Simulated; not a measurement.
# Sr2YIrO6: parallel and opposed starts

Aim: find out whether Sr2YIrO6 carries moments, and which collinear order costs least.

Main program and level: unnamed code; PBEsol with U = 2 eV on Ir d; plane-wave spin-polarised DFT, collinear, default PAW files, self-consistent single point.

### 1. The starting structure

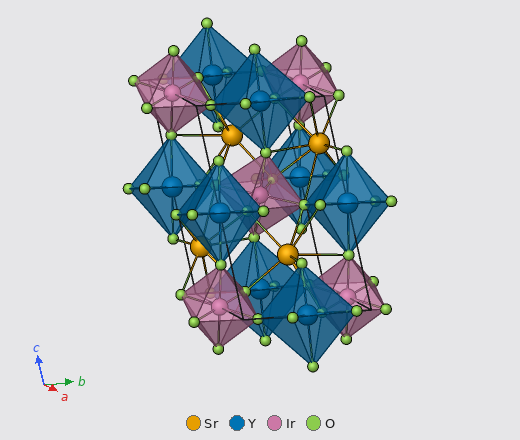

The starting structure, seen slightly off an axis (strontium orange, yttrium blue, iridium pink, oxygen green). Some periodic images of atoms are drawn too.

### 2. Run 1 (ferro ++)

A self-consistent run from these starting moments shows which magnetic state they lead to.

All moments start parallel, the simplest order.

input.yaml

```yaml
crystal:
  lattice:
    - [5.824886, 0.0, 0.0]
    - [0.0, 5.87991, 0.0]
    - [-5.76924, 0.0, 8.270439]
  atoms:
    - { symbol: Sr, position: [0.7413, 0.9641, 0.749209] }
    - { symbol: Sr, position: [0.2587, 0.4641, 0.750791] }
    - { symbol: Sr, position: [0.2587, 0.0359, 0.250791] }
    - { symbol: Sr, position: [0.7413, 0.5359, 0.249209] }
    - { symbol: "Y", position: [0.0, 0.5, 0.0] }
    - { symbol: "Y", position: [0.0, 0.0, 0.5] }
    - { symbol: Ir, position: [0.5, 0.0, 0.0], spin: 1.0 }
    - { symbol: Ir, position: [0.5, 0.5, 0.5], spin: 1.0 }
    - { symbol: O, position: [0.807183, 0.518149, 0.734753] }
    - { symbol: O, position: [0.192817, 0.018149, 0.765247] }
    - { symbol: O, position: [0.192817, 0.481851, 0.265247] }
    - { symbol: O, position: [0.807183, 0.981851, 0.234753] }
    - { symbol: O, position: [0.657048, 0.772219, 0.460586] }
    - { symbol: O, position: [0.342952, 0.272219, 0.039414] }
    - { symbol: O, position: [0.342952, 0.227781, 0.539414] }
    - { symbol: O, position: [0.657048, 0.727781, 0.960586] }
    - { symbol: O, position: [0.733891, 0.199585, 0.962542] }
    - { symbol: O, position: [0.266109, 0.699585, 0.537458] }
    - { symbol: O, position: [0.266109, 0.800415, 0.037458] }
    - { symbol: O, position: [0.733891, 0.300415, 0.462542] }
magnetization:
  spin_polarized: true
kpoints:
  mp_grid: { grid: [6, 6, 4] }
hamiltonian:
  xc: pbesol
  hubbard: { sites: [{ species: Ir, l: d, u_eff: 2.0 }] }
scf:
  occupations: { method: fermi_dirac, width: 0.02 }
checkpoint:
  write: ground.run
  compress: false
  write_wavefunctions: false
  write_every: 100000
```

Launch:

```
> dft run input.yaml --threads 32 --pin off --max-ram 143360MiB --backend cuda --events-out ev --progress --plain --runs-dir out
```

Numbers of over 12 decimals in the logs are rounded to 6 here.

The program printed:

```text
Sr: projections on atomic orbitals take those of the free atom [Ar 3d10] 4s2 4p6 5s2, of charge +0.00 (hamiltonian.pseudopotentials.projection_atoms); the dataset's partial waves leave at most 2.8e-6 of an orbital's norm unspanned inside its sphere
Y: projections on atomic orbitals take those of the free atom [Ar 3d10] 4s2 4p6 4d1 5s2, of charge +0.00 (hamiltonian.pseudopotentials.projection_atoms); the dataset's partial waves leave at most 3.7e-6 of an orbital's norm unspanned inside its sphere
Ir: projections on atomic orbitals take those of the free atom [Kr 4d10 4f14] 5s2 5p6 5d7 6s2, of charge +0.00 (hamiltonian.pseudopotentials.projection_atoms); the dataset's partial waves leave at most 8.4e-5 of an orbital's norm unspanned inside its sphere
O: projections on atomic orbitals take those of the free atom [He] 2s2 2p4, of charge +0.00 (hamiltonian.pseudopotentials.projection_atoms); the dataset's partial waves leave at most 1.9e-8 of an orbital's norm unspanned inside its sphere
Engine: dft, aarch64-unknown-linux-gnu
Pseudopotentials: kind: paw
Pseudopotential: Sr, paw, valence charge 10, recommended cutoff 420 eV (normal), Sr.paw
Pseudopotential: Y, paw, valence charge 11, recommended cutoff 420 eV (normal), Y.paw
Pseudopotential: Ir, paw, valence charge 17, recommended cutoff 420 eV (normal), Ir.paw
Pseudopotential: O, paw, valence charge 6, recommended cutoff 420 eV (normal), O.paw
Functional definition: PBEsol
  exchange = pbesol_x
  correlation = pbesol_c
concurrent solve slots: 28 of 32 are kept, ahead of what memory takes: no pass of the eigensolver takes more rounds on 28
[...]
Crystal: 20 atoms, lattice volume = 283.261 Å³
Basis set: ecut = 420 eV, 5507 PW (Γ)
Bands: 105, of which v1, the nominal top of the filled ones, is band 84 counted from 1 (83 counted from 0)
Symmetry: 4 space group operations
Space group: P21/c (ITA 14), of the structure as read, at distance tolerance 6.6e-5 Å
Magnetic group: BNS 14.75 (UNI 82), of the structure as read, at distance tolerance 6.6e-5 Å
k-points: 56 of 144
Non-local potential: Sr, projectors of the file, l = 0: 3, l = 1: 2, l = 2: 2
Non-local potential: Y, projectors of the file, l = 0: 3, l = 1: 2, l = 2: 2, l = 3: 1
Non-local potential: Ir, projectors of the file, l = 0: 3, l = 1: 2, l = 2: 2, l = 3: 1
Non-local potential: O, projectors of the file, l = 0: 2, l = 1: 2, l = 2: 1
PAW form: soft (Blöchl's): semilocal exchange-correlation on the pseudo side does not see the compensation charge
PAW frozen core: Sr, regenerated for the run's functional, and the local potential with it (the file was generated under x = pbe(κ = 0.804, μ = 0.219515), c = pbe(β = 0.066725))
PAW frozen core: Y, regenerated for the run's functional, and the local potential with it (the file was generated under x = pbe(κ = 0.804, μ = 0.219515), c = pbe(β = 0.066725))
PAW frozen core: Ir, regenerated for the run's functional, and the local potential with it (the file was generated under x = pbe(κ = 0.804, μ = 0.219515), c = pbe(β = 0.066725))
PAW frozen core: O, regenerated for the run's functional, and the local potential with it (the file was generated under x = pbe(κ = 0.804, μ = 0.219515), c = pbe(β = 0.066725))
PAW one-centre angular grid: Sr, 110 points (default); XC on 64 Gauss nodes
PAW one-centre angular grid: Y, 590 points (default); XC on 64 Gauss nodes
PAW one-centre angular grid: Ir, 590 points (default); XC on 64 Gauss nodes
[...]
Initial density: superposition of atomic densities (chi_scale 0.1, normalization cell, long waves kept (reshape's long-wave potential 0.01 eV rms))
Starting moments: Σ|m| = 2 μB on 2 of 20 sites
Initial wavefunctions: pseudopotential atomic-orbital guess
[...]
Functional: x = pbesol(κ = 0.804, μ = 0.123457), c = pbesol(β = 0.046)
SCF iter   1: F=—  HF=-51910.617477 eV  |F-HF|=—  |Δ(HF+E_count)|=         —  Δρ=4.88e-2 (↑4.27e-2 ↓4.88e-2)  dr2=4.67e1  dr2_m=5.47e-1  M=3.988 μB ∫|m|=4.046 μB  β_m=1.00  ethr=3.10e-3  ⟨swp⟩=7.8  Hψ=55405  notcnv=0  defer=402
[...]
SCF 1 converged in 26 iterations: F = -51901.773640 eV  dr2 = 2.03e-9
[...]
SCF iter   6: F=-51901.773640 eV  HF=-51901.773640 eV  |F-HF|=1.18e-8  |Δ(HF+E_count)|=  1.53e-10  Δρ=1.66e-6 (↑1.66e-6 ↓1.31e-6)  dr2=1.49e-8  dr2_m=1.11e-9  M=4.000 μB ∫|m|=4.112 μB  ethr=9.11e-12  ⟨swp⟩=1.0  Hψ=40636  notcnv=0
SCF 2 converged in 6 iterations: F = -51901.773640 eV  dr2 = 1.49e-8
an SCF from another whole filling of 2 corrected shells (4 electrons), with the run's symmetry operations kept, reached no lower state that the run goes on to. This is no proof of a minimum. Whole fillings of corrected shells: 1 of 1 tried, 0 with no close
concurrent solve slots: 28 of 32 are kept, ahead of what memory takes: no pass of the eigensolver takes more rounds on 28
[...]
iter 1 solved again at ethr=1.21e-12 eV; its pass at ethr=5.95e-7 eV (dr2=2.03e-9 eV) is discarded
[...]
SCF iter   5: F=-51901.773640 eV  HF=-51901.773640 eV  |F-HF|=4.87e-10  |Δ(HF+E_count)|=   4.22e-9  Δρ=4.23e-7 (↑4.23e-7 ↓2.77e-7)  dr2=6.85e-10  dr2_m=7.06e-11  M=4.000 μB ∫|m|=4.112 μB  ethr=5.95e-11  ⟨swp⟩=1.0  Hψ=25299  notcnv=0
an SCF along what the orbitals of the run's state read of its open shells (or to have them read: on a GPU, or by another smearing), with the run's symmetry operations kept, reached no lower state that the run goes on to. This is no proof of a minimum
[...]
Symmetry: 2 space group operations
k-points: 76 of 144
[...]
iter 1 solved again at ethr=1.21e-12 eV; its pass at ethr=5.95e-7 eV (dr2=2.03e-9 eV) is discarded
SCF iter   1: F=—  HF=-51901.773640 eV  |F-HF|=—  |Δ(HF+E_count)|=         —  Δρ=1.13e-6 (↑2.78e-7 ↓1.13e-6)  dr2=2.02e-9  dr2_m=7.96e-10  M=4.000 μB ∫|m|=4.112 μB  ethr=1.21e-12  ⟨swp⟩=1.0  Hψ=76445  notcnv=0
[...]
SCF iter   2: F=—  HF=-51901.773670 eV  |F-HF|=—  |Δ(HF+E_count)|=   3.05e-5  Δρ=1.57e-4 (↑9.97e-5 ↓1.57e-4)  dr2=2.14e-4  dr2_m=4.71e-6  M=4.000 μB ∫|m|=4.112 μB  ethr=5.95e-7  ⟨swp⟩=1.0  Hψ=42712  notcnv=0
SCF iter   3: F=—  HF=-51901.773641 eV  |F-HF|=—  |Δ(HF+E_count)|=   2.89e-5  Δρ=6.15e-5 (↑6.99e-6 ↓6.15e-5)  dr2=3.89e-5  dr2_m=2.13e-6  M=4.000 μB ∫|m|=4.112 μB  ethr=1.39e-7  ⟨swp⟩=1.0  Hψ=32528  notcnv=0
SCF iter   4: F=—  HF=-51901.773640 eV  |F-HF|=—  |Δ(HF+E_count)|=   1.53e-6  Δρ=7.57e-6 (↑3.23e-6 ↓7.57e-6)  dr2=6.40e-7  dr2_m=2.94e-8  M=4.000 μB ∫|m|=4.112 μB  ethr=2.57e-8  ⟨swp⟩=1.0  Hψ=32528  notcnv=0
SCF iter   5: F=—  HF=-51901.773640 eV  |F-HF|=—  |Δ(HF+E_count)|=   5.99e-8  Δρ=2.29e-6 (↑3.38e-7 ↓2.29e-6)  dr2=5.81e-8  dr2_m=3.04e-9  M=4.000 μB ∫|m|=4.112 μB  ethr=5.95e-11  ⟨swp⟩=1.0  Hψ=32528  notcnv=0
SCF iter   6: F=-51901.773640 eV  HF=-51901.773640 eV  |F-HF|=1.53e-10  |Δ(HF+E_count)|=   2.48e-9  Δρ=1.48e-7 (↑1.08e-7 ↓1.48e-7)  dr2=1.76e-10  dr2_m=5.63e-12  M=4.000 μB ∫|m|=4.112 μB  ethr=3.81e-11  ⟨swp⟩=1.0  Hψ=32528  notcnv=0
an SCF along what the orbitals of the run's state read of its open shells (or to have them read: on a GPU, or by another smearing), with 2 of the crystal's symmetry operations given up (76 k-points in place of 56), reached no lower state that the run goes on to. This is no proof of a minimum
SCF converged after 26 iterations
Magnetization: 4.0000 μB (86.0000 up, 82.0000 down)
Absolute magnetization: 4.1160 μB (∫|ρ↑−ρ↓|, with the PAW one-centre terms)
Spin contamination: 0.0087 ħ² per cell (⟨S²⟩ above its minimum at these occupations)
Per-site moments (μB) at R_I (Å): [(0.00584615, 1.056317), (0.00584615, 1.056317), (0.00584615, 1.056317), (0.00584615, 1.056317), (-0.00328146, 0.921410), (-0.00328146, 0.921410), (0.810404, 0.821363), (0.810404, 0.821363), (0.120395, 0.821905), (0.120395, 0.821905), (0.120395, 0.821905), (0.120395, 0.821905), (0.121123, 0.822192), (0.121123, 0.822192), (0.121123, 0.822192), (0.121123 [...]
Free energy (F): -51901.773640 eV
Harris-Foulkes:  -51901.773640 eV  (|F-HF|=5.02e-10)
Internal energy: -51901.765875 eV  (E = F + TS)
E sigma→0 (E₀):  -51901.769757 eV
Entropy (-TS):   -0.007764 eV (-0.388 meV/atom)
Fermi energy:    10.003409 eV
--- Per-component energies (eV) ---
  E_band       = -1038.888328
  E_kinetic    = 4918.008977
  E_local      = -11680.325862  (includes V_loc(G=0)·N_el)
  E_nonlocal   = 1645.410022
  E_hartree    = 4007.370103
  E_xc         = -2437.381766
  E_vxc        = -2763.878059  (∫ρ·V_xc dr)
  E_hubbard    = 3.347490  (on-site DFT+U / exact-exchange correction)
  E_vhub       = -7.029848  (the Hubbard potential's part of the band-sum identity)
  E_paw        = -36124.922588  (= ΣΔE_a)
  E_vpaw       = -1165.843331  (= ΣTr[D̂ρ^β])
  E_aug_tail   = 0.029270  (compensation charges beyond the density's cutoff)
  E_ewald      = -12235.090481
  E_core_change = 1.788960  (= ΣΔE_core)
  E_smearing   = -0.007764  (= −TS)
  E_closure    = 0.000000  (closes the sum)
  Σ components = -51901.773640   (vs F -51901.773640, Δ=0.00e0)
Occupation matrices written to <dir>
```

Run time: 44 s. Hardware: 1 × NVIDIA GB200 with 32 threads of Arm Neoverse V2, shared host; peak memory 5.6 GiB.

Site moment by atom:

```
atom  site moment (μB)
 Sr1             0.006
 Sr2             0.006
 Sr3             0.006
 Sr4             0.006
  Y5            -0.003
  Y6            -0.003
 Ir7             0.810
 Ir8             0.810
  O9             0.120
 O10             0.120
 O11             0.120
 O12             0.120
 O13             0.121
 O14             0.121
 O15             0.121
 O16             0.121
 O17             0.127
 O18             0.127
 O19             0.127
 O20             0.127
```

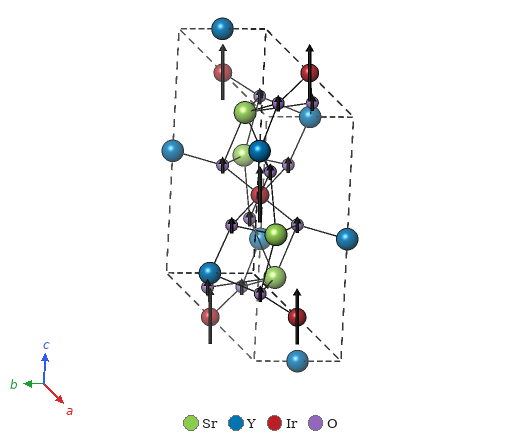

Site moment as arrows, the longest 0.810 μB. Up and down stand for the sign. Arrows give size and sign along the axis of quantisation, drawn up and down the page. Each arrow also spans its atom, so small moments look longer than they are. Bonds to atoms that aren't drawn are left out. Some periodic images of atoms are drawn too.

The run ends ferromagnetic, with moments up to 0.810 μB.

### 3. Start 2: antiferro q=(0,0,1/2) +−+−

Wavevectors q are in fractions of the reciprocal vectors of the first cell as typed.

Opposed moments come next; the k mesh has the same density, so that energies compare.

The shells start from the occupation matrices of the lowest run so far, in the hope that the orders share one orbital state.

The cell is doubled to 40 atoms to hold this order.

input.yaml

```yaml
crystal:
  lattice:
    - [5.824886, 0.0, 0.0]
    - [0.0, 5.87991, 0.0]
    - [-11.53848, 0.0, 16.540878]
  atoms:
    - { symbol: Sr, position: [0.7413, 0.9641, 0.3746045] }
    - { symbol: Sr, position: [0.7413, 0.9641, 0.8746045] }
    - { symbol: Sr, position: [0.2587, 0.4641, 0.3753955] }
    - { symbol: Sr, position: [0.2587, 0.4641, 0.8753955] }
    - { symbol: Sr, position: [0.2587, 0.0359, 0.1253955] }
    - { symbol: Sr, position: [0.2587, 0.0359, 0.6253955] }
    - { symbol: Sr, position: [0.7413, 0.5359, 0.1246045] }
    - { symbol: Sr, position: [0.7413, 0.5359, 0.6246045] }
    - { symbol: "Y", position: [0.0, 0.5, 0.0] }
    - { symbol: "Y", position: [0.0, 0.5, 0.5] }
    - { symbol: "Y", position: [0.0, 0.0, 0.25] }
    - { symbol: "Y", position: [0.0, 0.0, 0.75] }
    - { symbol: Ir, position: [0.5, 0.0, 0.0], spin: 1.0 }
    - { symbol: Ir, position: [0.5, 0.0, 0.5], spin: -1.0 }
    - { symbol: Ir, position: [0.5, 0.5, 0.25], spin: 1.0 }
    - { symbol: Ir, position: [0.5, 0.5, 0.75], spin: -1.0 }
    - { symbol: O, position: [0.807183, 0.518149, 0.3673765] }
    - { symbol: O, position: [0.807183, 0.518149, 0.8673765] }
    - { symbol: O, position: [0.192817, 0.018149, 0.3826235] }
    - { symbol: O, position: [0.192817, 0.018149, 0.8826235] }
    - { symbol: O, position: [0.192817, 0.481851, 0.1326235] }
    - { symbol: O, position: [0.192817, 0.481851, 0.6326235] }
    - { symbol: O, position: [0.807183, 0.981851, 0.1173765] }
    - { symbol: O, position: [0.807183, 0.981851, 0.6173765] }
    - { symbol: O, position: [0.657048, 0.772219, 0.230293] }
    - { symbol: O, position: [0.657048, 0.772219, 0.730293] }
    - { symbol: O, position: [0.342952, 0.272219, 0.019707] }
    - { symbol: O, position: [0.342952, 0.272219, 0.519707] }
    - { symbol: O, position: [0.342952, 0.227781, 0.269707] }
    - { symbol: O, position: [0.342952, 0.227781, 0.769707] }
    - { symbol: O, position: [0.657048, 0.727781, 0.480293] }
    - { symbol: O, position: [0.657048, 0.727781, 0.980293] }
    - { symbol: O, position: [0.733891, 0.199585, 0.481271] }
    - { symbol: O, position: [0.733891, 0.199585, 0.981271] }
    - { symbol: O, position: [0.266109, 0.699585, 0.268729] }
    - { symbol: O, position: [0.266109, 0.699585, 0.768729] }
    - { symbol: O, position: [0.266109, 0.800415, 0.018729] }
    - { symbol: O, position: [0.266109, 0.800415, 0.518729] }
    - { symbol: O, position: [0.733891, 0.300415, 0.231271] }
    - { symbol: O, position: [0.733891, 0.300415, 0.731271] }
magnetization:
  spin_polarized: true
kpoints:
  mp_grid: { grid: [6, 6, 2] }
hamiltonian:
  xc: pbesol
  hubbard:
    occupation_matrices:
      a6_more:
        matrix:
          - [0.5657, 0.1683, -0.0396, -0.0189, 0.009]
          - [0.1683, 0.9233, 0.0121, 0.0023, -0.0197]
          - [-0.0396, 0.0121, 0.9605, -0.0341, -0.1027]
          - [-0.0189, 0.0023, -0.0341, 0.9454, -0.1361]
          - [0.009, -0.0197, -0.1027, -0.1361, 0.5634]
      a6_less:
        matrix:
          - [0.4956, 0.0506, -0.0355, 0.0164, -0.0002]
          - [0.0506, 0.5801, -0.0333, 0.044, -0.0144]
          - [-0.0355, -0.0333, 0.7091, -0.1022, -0.03]
          - [0.0164, 0.044, -0.1022, 0.6279, -0.0326]
          - [-0.0002, -0.0144, -0.03, -0.0326, 0.4915]
      a7_more:
        matrix:
          - [0.5657, 0.1683, 0.0396, -0.0189, -0.009]
          - [0.1683, 0.9233, -0.0121, 0.0023, 0.0197]
          - [0.0396, -0.0121, 0.9605, 0.0341, -0.1027]
          - [-0.0189, 0.0023, 0.0341, 0.9454, 0.1361]
          - [-0.009, 0.0197, -0.1027, 0.1361, 0.5634]
      a7_less:
        matrix:
          - [0.4956, 0.0506, 0.0355, 0.0164, 0.0002]
          - [0.0506, 0.5801, 0.0333, 0.044, 0.0144]
          - [0.0355, 0.0333, 0.7091, 0.1022, -0.03]
          - [0.0164, 0.044, 0.1022, 0.6279, 0.0326]
          - [0.0002, 0.0144, -0.03, 0.0326, 0.4915]
    sites:
      - { site: 12, l: d, u_eff: 2.0, starting_ns: [{ spin: up, occupation_matrix: a6_more }, { spin: down, occupation_matrix: a6_less }] }
      - { site: 13, l: d, u_eff: 2.0, starting_ns: [{ spin: up, occupation_matrix: a6_less }, { spin: down, occupation_matrix: a6_more }] }
      - { site: 14, l: d, u_eff: 2.0, starting_ns: [{ spin: up, occupation_matrix: a7_more }, { spin: down, occupation_matrix: a7_less }] }
      - { site: 15, l: d, u_eff: 2.0, starting_ns: [{ spin: up, occupation_matrix: a7_less }, { spin: down, occupation_matrix: a7_more }] }
scf:
  occupations: { method: fermi_dirac, width: 0.02 }
  lower_state_search: "off"
checkpoint:
  write: ground.run
  compress: false
  write_wavefunctions: false
  write_every: 100000
```

The program printed:

```text
[...]
Crystal: 40 atoms, lattice volume = 566.522 Å³
Basis set: ecut = 420 eV, 11059 PW (Γ)
Bands: 210, of which v1, the nominal top of the filled ones, is band 168 counted from 1 (167 counted from 0)
Symmetry: 2 space group operations
[...]
k-points: 32 of 72 (time reversal used)
[...]
Starting moments: Σ|m| = 4 μB on 4 of 40 sites
Starting magnetic order: antiferromagnet; a translation exchanges its spin sublattices: spin-degenerate at every k-point
[...]
the translation (0, 0, 0.5) carries every atom to within crystal.symmetry.tolerance of an atom of its element with the starting moment reversed, but both spin channels are solved: the dense algebra is the device's
[...]
SCF iter  20: F=—  HF=-103803.484966 eV  |F-HF|=—  |Δ(HF+E_count)|=   1.04e-6  Δρ=6.21e-6 (↑6.11e-6 ↓6.21e-6)  dr2=3.64e-7  dr2_m=8.91e-8  M=-0.000 μB ∫|m|=7.746 μB  β_m=0.89  ethr=1.33e-9  ⟨swp⟩=2.8  Hψ=22406  notcnv=0  defer=1938
[...]
SCF iter  22: F=-103803.484966 eV  HF=-103803.484966 eV  |F-HF|=2.16e-8  |Δ(HF+E_count)|=   1.01e-7  Δρ=1.96e-6 (↑1.96e-6 ↓1.96e-6)  dr2=4.62e-8  dr2_m=7.54e-9  M=-0.000 μB ∫|m|=7.746 μB  ethr=2.98e-11  ⟨swp⟩=1.0  Hψ=33317  notcnv=0
SCF 1 converged in 22 iterations: F = -103803.484966 eV  dr2 = 4.62e-8
[...]
SCF converged after 22 iterations
Magnetization: -0.0000 μB (168.0000 up, 168.0000 down)
Absolute magnetization: 7.7559 μB (∫|ρ↑−ρ↓|, with the PAW one-centre terms)
[...]
Per-site moments (μB) at R_I (Å): [(-0.000188195, 1.056317), (0.000188174, 1.056317), (0.000188174, 1.056317), (-0.000188195, 1.056317), (0.0060302, 1.056317), (-0.00603022, 1.056317), (0.0060302, 1.056317), (-0.00603022, 1.056317), (-0.000691285, 0.921410), (0.000691239, 0.921410), (-0.000691285, 0.921410), (0.000691239, 0.921410), (0.799640, 0.821363), (-0.799642, 0.821363), (0.799640, 0.821363 [...]
Free energy (F): -103803.484966 eV
[...]
Internal energy: -103803.479578 eV  (E = F + TS)
E sigma→0 (E₀):  -103803.482272 eV
Entropy (-TS):   -0.005387 eV (-0.135 meV/atom)
Fermi energy:    9.983032 eV
[...]
--- Specified on-site occupations, and those of the state reported ---
  electrons in the specified blocks: 27.4500 specified, 27.3932 found
  site 12 (l=d) ↓: largest change of an orbital's occupation 0.1194; electrons 2.9042 specified, 2.8994 found; spectral distance 0.1385
[...]
site 13 (l=d) ↑: largest change of an orbital's occupation 0.1194; electrons 2.9042 specified, 2.8994 found; spectral distance 0.1385
[...]
Occupation matrices written to <dir>
```

Elapsed: 8 s, on 1 × NVIDIA GB200 with 32 threads; peak memory 2.5 GiB.

Site moment by element, in μB:

```
element  atoms   mean  spread (r.m.s.)   least  largest
     Sr      8  0.000            0.004  -0.006    0.006
      Y      4  0.000            0.001  -0.001    0.001
     Ir      4  0.000            0.800  -0.800    0.800
      O     24  0.000            0.106  -0.121    0.121
```

The atoms farthest from the mean of their element:

```
atom         x, y, z (Å)  site moment (μB)
Ir13    2.91, 0.00, 0.00             0.800
Ir14   -2.86, 0.00, 8.27            -0.800
Ir15    0.03, 2.94, 4.14             0.800
Ir16  -5.74, 2.94, 12.41            -0.800
 O37    1.33, 4.71, 0.31             0.121
 O39    1.61, 1.77, 3.83             0.121
 O38   -4.44, 4.71, 8.58            -0.121
 O40  -4.16, 1.77, 12.10            -0.121
```

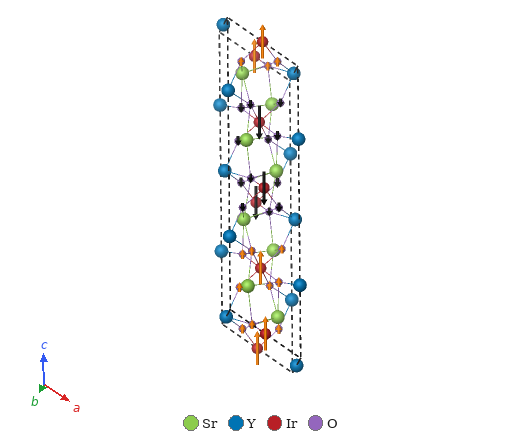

Site moment as arrows, the longest 0.800 μB. Up and down stand for the sign. Arrows give size and sign along the axis of quantisation, drawn up and down the page. Each arrow also spans its atom, so small moments look longer than they are. The two directions have two colours. Bonds to atoms that aren't drawn are left out. Some periodic images of atoms are drawn too.

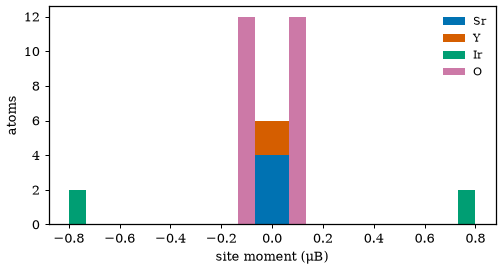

Site moment as a stacked histogram.

The run ends antiferromagnetic, with moments up to 0.800 μB, 1.56 meV an atom above the first run in free energy.

(Continued in part 2 of 2.)

[Logs and program files are shortened in this print: banners, set-up blocks, solver, clock and traceback lines can be left out without a mark of their own.]

[Logs are printed without paths, hosts, clocks, repeated set-up lines and the standing remarks that a program may print on its own settings, such as how far it seeks lower states.]

[Hosts, paths, dates, database ids (printed as entryN), source tags and the programs' standing remarks are cut or masked in the printed files.]

[Where a cell is said to come from a database of computed structures, the database is the Materials Project.]
